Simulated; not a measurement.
# GaSb: single-point calculation

GaSb (2 atoms in the cell), computed with DFT PBEsol, scalar-relativistic, plane waves, PAW, no spin polarisation.

The structure derives from an entry of the Crystallography Open Database. It belongs to a series of runs on one base structure; here: atom 2 (Sb) moved by (-0.450, -0.450) A along x and y. Figures and captions count atoms from 1; the log counts them from 0 in places.

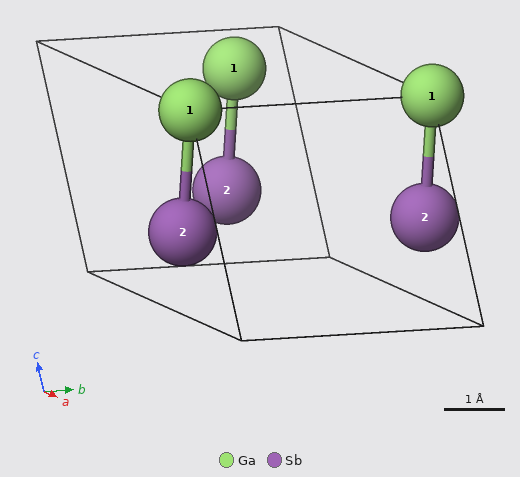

**Figure 1.** The structure as given in the input (ball-and-stick view of the cell 2 times as large as that of the calculation, set on its symmetry axes, seen slightly off an axis; atoms are numbered from 1 in the order of the input). Near neighbours in the crystal (not all of them lie inside the picture): Ga has 1 Sb at 2.16 Å; Sb has 1 Ga at 2.16 Å.

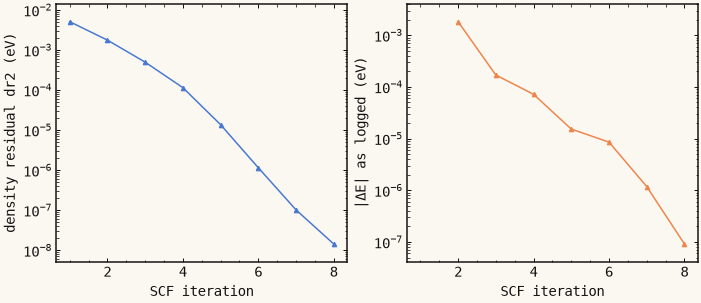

**Figure 2.** Convergence of the self-consistent field: density residual dr2 and size of the energy change against the SCF iteration. The residual falls at every step.

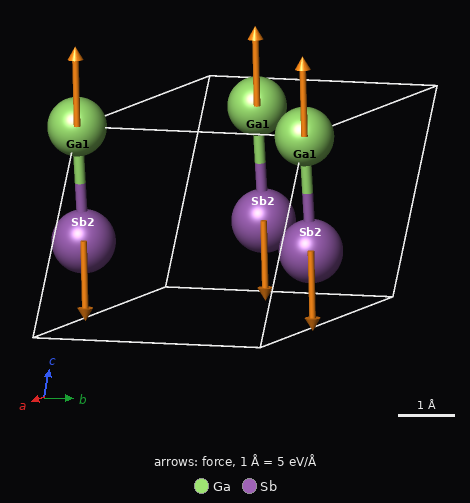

**Figure 3.** Forces on the atoms as orange arrows (ball-and-stick view of the cell 2 times as large as that of the calculation, set on its symmetry axes, seen slightly off an axis; atoms are numbered from 1 in the order of the input). The largest act on Ga1 (7.38 eV/Å); Sb2 (7.38 eV/Å). The geometry is not a stationary point of this energy.

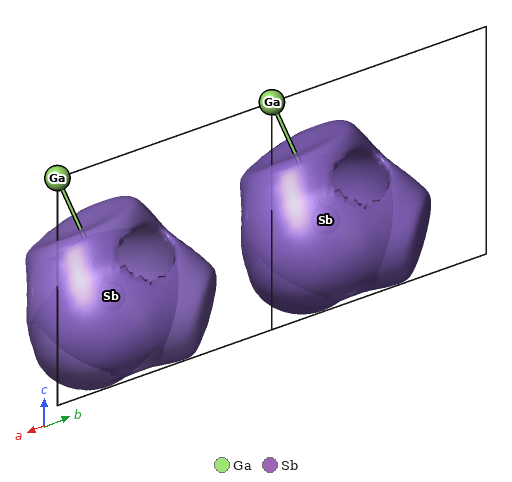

**Figure 4.** Isosurface of the electron localisation function at 0.5 (purple), seen along [110]. Core shells and regions of very low density are left out. Sticks mark near contacts. The outline is the cell set on symmetry axes. Profiles from the grid: Ga–Sb (2.16 Å): the ELF is about 0.50 at the midpoint (metallic bonding. Core electrons are frozen (PAW), so the fields are smoothed inside the atomic spheres.

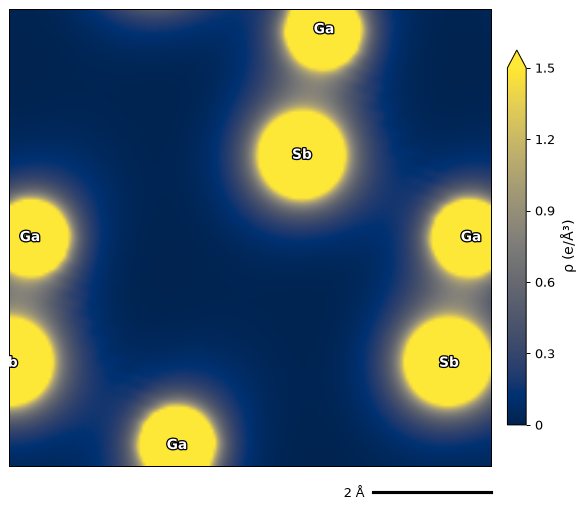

**Figure 5.** Valence electron density on the (010) plane of the conventional cell. Ga–Sb (2.16 Å): ρ at the midpoint is about 0.81 e/Å³. Away from the nuclei the density in this plane falls to 0.01 e/Å³ at its lowest.

These pictures come from the run below.

Input:
```yaml
crystal:
  lattice:
    - [0.0, 3.0556140972, 3.0556140972]
    - [3.0556140972, 0.0, 3.0556140972]
    - [3.0556140972, 3.0556140972, 0.0]
  atoms:
    - { symbol: Ga, position: [0.0, 0.0, 0.0] }
    - { symbol: Sb, position: [0.75, 0.75, 0.6027300943] }
basis:
  ecutwfc: 420
kpoints:
  mp_grid: { grid: [18, 18, 18] }
hamiltonian:
  xc: pbesol
scf:
  occupations: { method: gaussian, width: 0.15 }
output:
  forces: true
  stress: true
  eigenvalues: true
  write_density: true
  write_potential: true
  elf: true
  volumetric_format: npy
```

Run as:
```bash
dft run input.yaml --threads 2 --pin off --max-ram 5120MiB --backend cpu --events-out ev --progress --plain --runs-dir out
```

What the program printed:
```
Engine: dft, x86_64-unknown-linux-gnu
Pseudopotentials: kind: paw
Pseudopotential: Ga, paw, valence charge 13, recommended cutoff 420 eV (normal), Ga.paw
Pseudopotential: Sb, paw, valence charge 15, recommended cutoff 420 eV (normal), Sb.paw
Functional definition: PBEsol
  exchange = pbesol_x
  correlation = pbesol_c
Crystal: 2 atoms, lattice volume = 57.059 Å³
Basis set: ecut = 420 eV, 1139 PW (Γ), exchange–correlation on 60×60×60 points (8 copies of the dense FFT grid, shifted against one another)
Bands: 18, of which v1, the nominal top of the filled ones, is band 14 counted from 1 (13 counted from 0)
Symmetry: 2 space group operations
Space group: Cm (ITA 8), of the structure as read, at distance tolerance 3.8e-5 Å
k-points: 1550 of 5832 (time reversal used)
Non-local potential: Ga, projectors of the file, l = 0: 2, l = 1: 2, l = 2: 3, l = 3: 1
Non-local potential: Sb, projectors of the file, l = 0: 2, l = 1: 2, l = 2: 2, l = 3: 2
PAW form: soft (Blöchl's): semilocal exchange-correlation on the pseudo side does not see the compensation charge
PAW frozen core: Ga, regenerated for the run's functional, and the local potential with it (the file was generated under x = pbe(κ = 0.804, μ = 0.2195149727645171), c = pbe(β = 0.06672455060314922))
PAW frozen core: Sb, regenerated for the run's functional, and the local potential with it (the file was generated under x = pbe(κ = 0.804, μ = 0.2195149727645171), c = pbe(β = 0.06672455060314922))
PAW one-centre angular grid: Ga, 590 points (default); XC on 64 Gauss nodes
PAW one-centre angular grid: Sb, 590 points (default); XC on 64 Gauss nodes
Initial density: superposition of atomic densities (neutral atoms: chi_scale 0, normalization atom), corrected by the library's trained network
Initial wavefunctions: pseudopotential atomic-orbital guess
Functional: x = pbesol(κ = 0.804, μ = 0.12345679012345678), c = pbesol(β = 0.046)
SCF iter   1: F=—  HF=-10149.844402 eV  |F-HF|=—  |Δ(HF+E_count)|=         —  Δρ=3.07e-3  dr2=5.10e-3  ethr=1.77e-3  ⟨swp⟩=5.5  Hψ=136607  notcnv=0
preconditioner: auto → Kerker (q_TF=auto, 2.423 Å⁻¹)  [metal: Δε(μ)=0.012 eV  Ē_g=14.784 eV  σ=0.150 eV  W_gap=0.04  n_scr=14 (ndim 8)  ℏωp=20.9 eV  f_vac=0.057  D(μ)=0.53/eV (n_scr^D=0)]
SCF iter   2: F=—  HF=-10149.842571 eV  |F-HF|=—  |Δ(HF+E_count)|=   1.83e-3  Δρ=1.50e-3  dr2=1.77e-3  ethr=1.82e-5  ⟨swp⟩=2.9  Hψ=71008  notcnv=0
SCF iter   3: F=—  HF=-10149.842402 eV  |F-HF|=—  |Δ(HF+E_count)|=   1.70e-4  Δρ=6.83e-4  dr2=4.98e-4  ethr=6.33e-6  ⟨swp⟩=2.1  Hψ=49691  notcnv=0
SCF iter   4: F=—  HF=-10149.842330 eV  |F-HF|=—  |Δ(HF+E_count)|=   7.20e-5  Δρ=3.12e-4  dr2=1.15e-4  ethr=1.78e-6  ⟨swp⟩=2.0  Hψ=39068  notcnv=0
SCF iter   5: F=—  HF=-10149.842345 eV  |F-HF|=—  |Δ(HF+E_count)|=   1.53e-5  Δρ=1.29e-4  dr2=1.37e-5  ethr=4.11e-7  ⟨swp⟩=2.0  Hψ=41891  notcnv=0
SCF iter   6: F=—  HF=-10149.842353 eV  |F-HF|=—  |Δ(HF+E_count)|=   8.57e-6  Δρ=3.72e-5  dr2=1.15e-6  ethr=4.88e-8  ⟨swp⟩=2.6  Hψ=40705  notcnv=0
SCF iter   7: F=—  HF=-10149.842355 eV  |F-HF|=—  |Δ(HF+E_count)|=   1.18e-6  Δρ=1.22e-5  dr2=1.02e-7  ethr=4.12e-9  ⟨swp⟩=3.0  Hψ=50022  notcnv=0
SCF iter   8: F=-10149.842355 eV  HF=-10149.842355 eV  |F-HF|=6.32e-9  |Δ(HF+E_count)|=   9.14e-8  Δρ=3.63e-6  dr2=1.43e-8  ethr=3.57e-10  ⟨swp⟩=10.0  Hψ=189992  notcnv=0
SCF 1 converged in 8 iterations: F = -10149.842355 eV  dr2 = 1.43e-8
  greatest PAW one-centre occupation: 0.997 electrons in one spin orbital (limit 2), on the Sb atom at site 1 (counted from 0), in its partial waves of l = 2
SCF converged after 8 iterations
Free energy (F): -10149.842355 eV
Harris-Foulkes:  -10149.842355 eV  (|F-HF|=6.32e-9)
Internal energy: -10149.836370 eV  (E = F + TS)
E sigma→0 (E₀):  -10149.839362 eV
Entropy (-TS):   -0.005985 eV (-2.993 meV/atom)
Fermi energy:    7.773904 eV
--- Per-component energies (eV) ---
  E_band       = -272.008707
  E_kinetic    = 325.551257
  E_local      = -3986.892875  (includes V_loc(G=0)·N_el)
  E_nonlocal   = 789.651990
  E_hartree    = 1829.255614
  E_xc         = -206.890589
  E_vxc        = -155.760350  (∫ρ·V_xc dr)
  E_paw        = -6447.816273  (= ΣΔE_a)
  E_vpaw       = -903.067994  (= ΣTr[D̂ρ^β])
  E_aug_tail   = -0.000110  (compensation charges beyond the density's cutoff)
  E_ewald      = -2453.890219
  E_core_change = 1.194835  (= ΣΔE_core)
  E_smearing   = -0.005985  (= −TS)
  E_closure    = 0.000000  (closes the sum)
  Σ components = -10149.842355   (vs F -10149.842355, Δ=0.00e0)
--- Forces (eV/Å), atoms counted from 1 ---
  atom   1  Ga    -4.02202748    -4.02202748     4.69572674
  atom   2  Sb     4.02201183     4.02201183    -4.69572685
  max |Σ_I F_I| component: 1.56e-5 eV/Å
--- Stress (GPa, compression-positive) ---
        6.065776       8.824099     -13.231769
        8.824099       6.065776     -13.231769
      -13.231770     -13.231770      15.709605
  P = ⅓ Tr σ = 9.2804 GPa (92.804 kbar)
--- Band table (eV; the first three rows and the last of 1550) ---
  k-point 0: bands = ["-21.4598", "-21.3412", "-21.2845", "-21.1958", "-21.1910", "-8.1629", "-7.9769", "-7.9395", "-7.8474", "-7.8357", "-4.1137", "5.8611", "7.5530", "7.8519", "8.0603", "9.8237", "10.6652", "12.0682"]
  k-point 1: bands = ["-21.4599", "-21.3411", "-21.2844", "-21.1958", "-21.1910", "-8.1615", "-7.9755", "-7.9392", "-7.8475", "-7.8358", "-4.0812", "5.4317", "7.7116", "7.9265", "8.0286", "10.0165", "10.6753", "11.8824"]
  k-point 2: bands = ["-21.4601", "-21.3410", "-21.2842", "-21.1956", "-21.1911", "-8.1578", "-7.9713", "-7.9385", "-7.8479", "-7.8360", "-3.9839", "4.6173", "7.3980", "7.8786", "8.6201", "10.4851", "10.6518", "11.7652"]
  k-point 1549: bands = ["-21.4591", "-21.3417", "-21.2817", "-21.1954", "-21.1877", "-8.1675", "-7.9795", "-7.9338", "-7.8558", "-7.8280", "-3.0192", "2.6832", "5.4147", "6.9753", "7.2028", "9.6221", "12.0909", "13.2819"]
```

Summary:

- outcome: converged
- space group (tolerance 0.01 Å): Cm (8)
- electrons treated: 28
- free energy: −10149.8424 eV
- Fermi energy: 7.774 eV
- gap on the k-point mesh: none (metallic)
- pressure: 9.28 GPa
- largest force (length of the vector): 7.376 eV/Å
- hardware: 2 threads of Intel Xeon (Granite Rapids), 192 GiB of memory available, shared host
- wall time: 48 s (CPU time 89 s)
- peak memory: 1.7 GiB
